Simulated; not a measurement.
Single-point calculation, with input and output: Mo2N

The run: single-point calculation of Mo2N (I4₁/amd, 6 atoms in the cell). Method and program: DFT, PBE, plane waves, PAW, no spin polarisation.

The structure derives from an entry of the Crystallography Open Database. Figures and captions count atoms from 1; the log counts them from 0 in places.

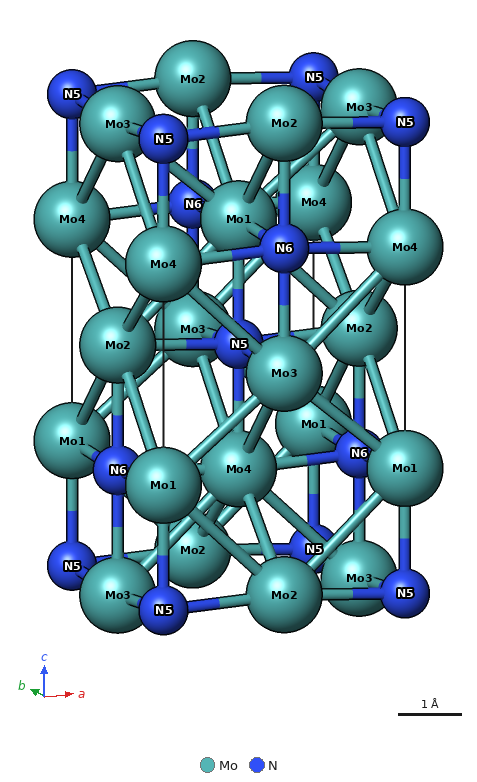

**Figure 1.** The input geometry (ball-and-stick view of the cell 2 times as large as that of the calculation, set on its symmetry axes, seen slightly off an axis; atoms are numbered from 1 in the order of the input).

**Summary**

| quantity | value |
| --- | --- |
| outcome | converged |
| space group (tolerance 0.01 Å) | I4₁/amd (141) |
| electrons treated | 66 |
| free energy | −20593.0746 eV |
| Fermi energy | 23.200 eV |
| gap on the k-point mesh | none (metallic) |
| pressure | 34.08 GPa |
| largest force (length of the vector) | 0.006 eV/Å |
| hardware | 1 thread of Arm Neoverse V1, 112 GiB of memory available, shared host |
| wall time | 26 s |
| peak memory | 0.68 GiB |

**Notes**

Settings chosen away from the usual ones: scf.occupations.method set to methfessel_paxton (from gaussian); scf.occupations.width set to 0.025 (from 0.1); basis.xc_grid set to 4; basis.ecutwfc removed. The cell is under a pressure of 34 GPa at this level, so it is not at its equilibrium volume.

**The input**
```yaml
crystal:
  lattice:
    - [-2.0719336837, 2.0719336837, 3.8491424051]
    - [2.0719336837, -2.0719336837, 3.8491424051]
    - [2.0719336837, 2.0719336837, -3.8491424051]
  atoms:
    - { symbol: Mo, position: [0.2651280401, 0.2651280401, 0.0] }
    - { symbol: Mo, position: [0.0151280401, 0.5151280401, 0.5] }
    - { symbol: Mo, position: [0.4848719599, 0.9848719599, 0.5] }
    - { symbol: Mo, position: [0.7348719599, 0.7348719599, 0.0] }
    - { symbol: "N", position: [0.0, 0.0, 0.0] }
    - { symbol: "N", position: [0.75, 0.25, 0.5] }
basis:
  xc_grid: 4
kpoints:
  mp_grid: { grid: [12, 12, 12] }
hamiltonian:
  xc: pbe
scf:
  occupations: { method: methfessel_paxton, width: 0.025 }
output:
  forces: true
  eigenvalues: true
  stress: true
```

Launch command:
```bash
dft run input.yaml --threads 1 --pin off --max-ram 2560MiB --backend cpu --events-out ev --progress --plain --runs-dir out
```

**What the program printed**
```
Engine: dft, aarch64-unknown-linux-gnu
Pseudopotentials: kind: paw
Pseudopotential: Mo, paw, valence charge 14, recommended cutoff 420 eV (normal), Mo.paw
Pseudopotential: N, paw, valence charge 5, recommended cutoff 420 eV (normal), N.paw
Functional definition: PBE
  parameter kappa = 0.804
  parameter beta = 0.06672455060314922
  exchange = pbe_x(kappa = kappa, mu = beta*pi^2/3)
  correlation = pbe_c(beta = beta)
Crystal: 6 atoms, lattice volume = 66.096 Å³
Basis set: ecut = 420 eV, 1257 PW (Γ), exchange–correlation on 144×144×144 points (64 copies of the dense FFT grid, shifted against one another)
Bands: 40, of which v1, the nominal top of the filled ones, is band 33 counted from 1 (32 counted from 0)
Symmetry: 16 space group operations
Space group: I41/amd (ITA 141), of the structure as read, at distance tolerance 4.0e-5 Å
k-points: 163 of 1728
Non-local potential: Mo, projectors of the file, l = 0: 3, l = 1: 2, l = 2: 2, l = 3: 1
Non-local potential: N, projectors of the file, l = 0: 2, l = 1: 2, l = 2: 1
PAW form: soft (Blöchl's): semilocal exchange-correlation on the pseudo side does not see the compensation charge
PAW one-centre angular grid: Mo, 590 points (default); XC on 64 Gauss nodes
PAW one-centre angular grid: N, 110 points (default); XC on 64 Gauss nodes
Initial density: superposition of atomic densities (neutral atoms: chi_scale 0, normalization atom), corrected by the library's trained network
Initial wavefunctions: pseudopotential atomic-orbital guess
Functional: x = pbe(κ = 0.804, μ = 0.2195149727645171), c = pbe(β = 0.06672455060314922)
SCF iter   1: F=—  HF=-20593.072101 eV  |F-HF|=—  |Δ(HF+E_count)|=         —  Δρ=5.54e-3  dr2=7.05e-3  ethr=1.77e-3  ⟨swp⟩=6.0  Hψ=24682  notcnv=0  defer=1
preconditioner: auto → Kerker (q_TF=auto, 2.728 Å⁻¹)  [metal: Δε(μ)=0.002 eV  Ē_g=7.545 eV  σ=0.025 eV  W_gap=0.08  n_scr=22 (ndim 8)  ℏωp=26.6 eV  f_vac=0.000  D(μ)=3.98/eV (n_scr^D=36)]
SCF iter   2: F=—  HF=-20593.073787 eV  |F-HF|=—  |Δ(HF+E_count)|=   1.69e-3  S|Δr|=    0.00e0  Δρ=3.14e-3  dr2=2.32e-3  ethr=1.07e-5  ⟨swp⟩=2.2  Hψ=11081  notcnv=0  defer=30
SCF iter   3: F=—  HF=-20593.074615 eV  |F-HF|=—  |Δ(HF+E_count)|=   8.28e-4  S|Δr|=    0.00e0  Δρ=3.66e-4  dr2=5.48e-5  ethr=3.51e-6  ⟨swp⟩=3.0  Hψ=12140  notcnv=0  defer=30
SCF iter   4: F=—  HF=-20593.074611 eV  |F-HF|=—  |Δ(HF+E_count)|=   4.21e-6  S|Δr|=    0.00e0  Δρ=7.87e-5  dr2=2.89e-6  ethr=8.30e-8  ⟨swp⟩=1.9  Hψ=8041  notcnv=0  defer=30
SCF iter   5: F=—  HF=-20593.074611 eV  |F-HF|=—  |Δ(HF+E_count)|=   4.31e-8  S|Δr|=    0.00e0  Δρ=1.60e-5  dr2=1.10e-7  ethr=4.38e-9  ⟨swp⟩=2.5  Hψ=8597  notcnv=0  defer=30
SCF iter   6: F=-20593.074611 eV  HF=-20593.074611 eV  |F-HF|=4.54e-9  |Δ(HF+E_count)|=   9.77e-9  S|Δr|=    0.00e0  Δρ=3.09e-6  dr2=7.67e-9  ethr=1.52e-10  ⟨swp⟩=7.1  Hψ=22553  notcnv=0
SCF 1 converged in 6 iterations: F = -20593.074611 eV  dr2 = 7.67e-9
  greatest PAW one-centre occupation: 0.998 electrons in one spin orbital (limit 2), on the Mo atom at site 3 (counted from 0), in its partial waves of l = 0
```

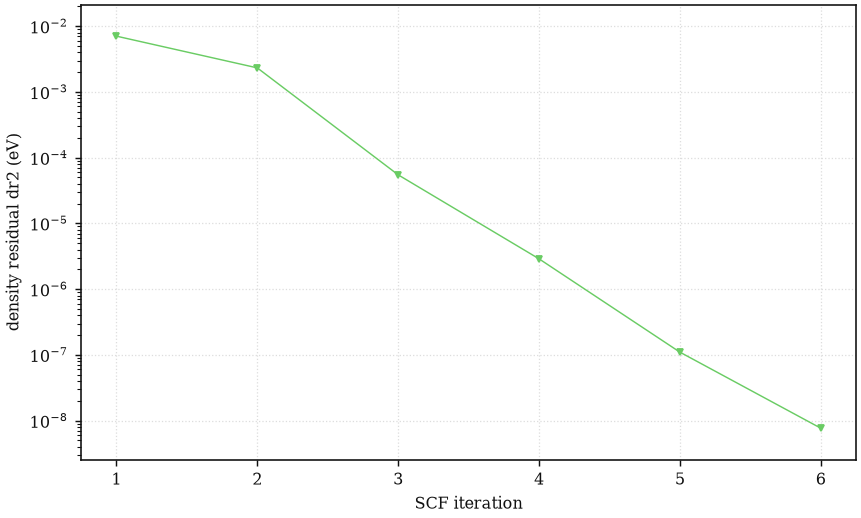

**Figure 2.** Convergence of the self-consistent field: density residual dr2 against the SCF iteration. The residual falls at every step.

```
SCF converged after 6 iterations
Stability not checked: this state was not tested for a lower state beside it, because cold or Methfessel-Paxton smearing, or corrected tetrahedra, fill the levels in a way that the test cannot read (fill_not_monotonic; see scf.lower_state_search)
Free energy (F): -20593.074611 eV
Harris-Foulkes:  -20593.074611 eV  (|F-HF|=4.54e-9)
Internal energy: -20593.074576 eV  (E = F + TS)
E sigma→0 (E₀):  -20593.074603 eV
Entropy (-TS):   -0.000035 eV (-0.006 meV/atom)
Fermi energy:    23.199510 eV
--- Per-component energies (eV) ---
  E_band       = -26.960683
  E_kinetic    = 2054.126154
  E_local      = -3116.451491  (includes V_loc(G=0)·N_el)
  E_nonlocal   = 663.682479
  E_hartree    = 1034.304791
  E_xc         = -862.779560
  E_vxc        = -1080.805454  (∫ρ·V_xc dr)
  E_paw        = -13061.430505  (= ΣΔE_a)
  E_vpaw       = -616.122565  (= ΣTr[D̂ρ^β])
  E_aug_tail   = 0.000388  (compensation charges beyond the density's cutoff)
  E_ewald      = -7304.526833
  E_smearing   = -0.000035  (= −TS)
  E_closure    = 0.000000  (closes the sum)
  Σ components = -20593.074611   (vs F -20593.074611, Δ=0.00e0)
--- Forces (eV/Å), atoms counted from 1 ---
  atom   1  Mo     0.00000000     0.00000000     0.00600952
  atom   2  Mo     0.00000000     0.00000000     0.00600952
  atom   3  Mo    -0.00000000     0.00000000    -0.00600952
  atom   4  Mo     0.00000000     0.00000000    -0.00600952
  atom   5  N      0.00000000    -0.00000000     0.00000000
  atom   6  N      0.00000000    -0.00000000     0.00000000
  max |Σ_I F_I| component: 3.12e-17 eV/Å
--- Stress (GPa, compression-positive) ---
       34.201970       0.000000       0.000000
        0.000000      34.201970      -0.000000
        0.000000       0.000000      33.850268
  P = ⅓ Tr σ = 34.0847 GPa (340.847 kbar)
--- Band table (eV; the first three rows and the last of 163) ---
  k-point 0: bands = ["-38.6402", "-38.3726", "-38.3473", "-38.2915", "-13.3078", "-12.9697", "-12.9697", "-12.9310", "-12.9310", "-12.6904", "-12.6630", "-12.5862", "-12.5862", "-12.1126", "-11.8892", "-11.8892", "5.1346", "5.6845", "15.8026", "16.8628", "16.8628", "17.2821", "17.3253", "17.3833", "17.6200", "17.6200", "18.0914", "20.7078", "20.7078", "21.7081", "22.0096", "22.0096", "22.6661", "22.6794", "22.6794", "23.6328", "25.1548", "25.6290", "25.9966", "26.3756"]
  k-point 1: bands = ["-38.6310", "-38.3757", "-38.3513", "-38.2939", "-13.2902", "-13.0513", "-13.0058", "-12.9321", "-12.9012", "-12.7014", "-12.6290", "-12.5662", "-12.5098", "-12.1294", "-11.9289", "-11.8932", "5.2437", "5.7757", "15.7303", "16.4143", "16.5502", "17.3303", "17.4322", "17.4660", "17.5268", "17.6914", "18.2310", "20.6318", "20.7956", "21.3288", "21.5640", "22.3902", "22.3933", "22.6669", "23.3174", "23.8750", "25.4553", "25.4650", "25.7169", "25.8343"]
  k-point 2: bands = ["-38.6044", "-38.3840", "-38.3621", "-38.3017", "-13.2355", "-13.1981", "-13.1496", "-12.8322", "-12.8228", "-12.7816", "-12.5534", "-12.5073", "-12.3834", "-12.1775", "-12.0220", "-11.9052", "5.5514", "6.0319", "15.5267", "15.6785", "16.0819", "16.6385", "16.9989", "17.3364", "17.9249", "18.1564", "18.7697", "20.4595", "21.0138", "21.0525", "21.0750", "21.9098", "22.7218", "23.0194", "24.0896", "24.2566", "24.4383", "25.1288", "25.6587", "25.9900"]
  k-point 162: bands = ["-38.4833", "-38.4833", "-38.3447", "-38.3447", "-13.3277", "-13.3277", "-12.7958", "-12.7958", "-12.6787", "-12.6787", "-12.6010", "-12.6010", "-12.3567", "-12.3567", "-11.9967", "-11.9967", "5.4702", "5.4702", "16.2796", "16.2796", "17.0297", "17.0297", "17.7112", "17.7112", "17.7813", "17.7813", "19.0127", "19.0127", "19.0548", "19.0548", "22.8541", "22.8541", "23.3669", "23.3669", "23.7722", "23.7722", "25.0916", "25.0916", "25.9002", "25.9002"]
```

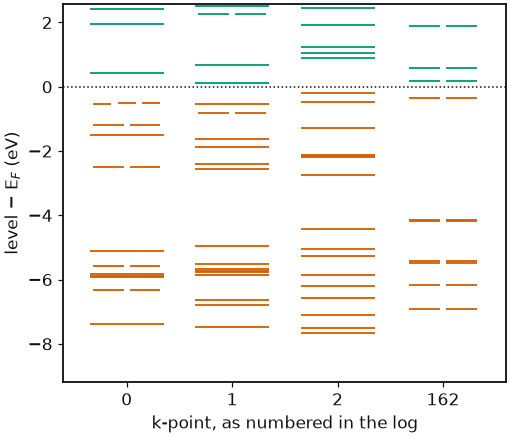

**Figure 3.** Kohn–Sham levels near the Fermi level (dotted) at the few k-points that the log prints; levels within 0.02 eV of each other stand side by side. The system is metallic on the full mesh.
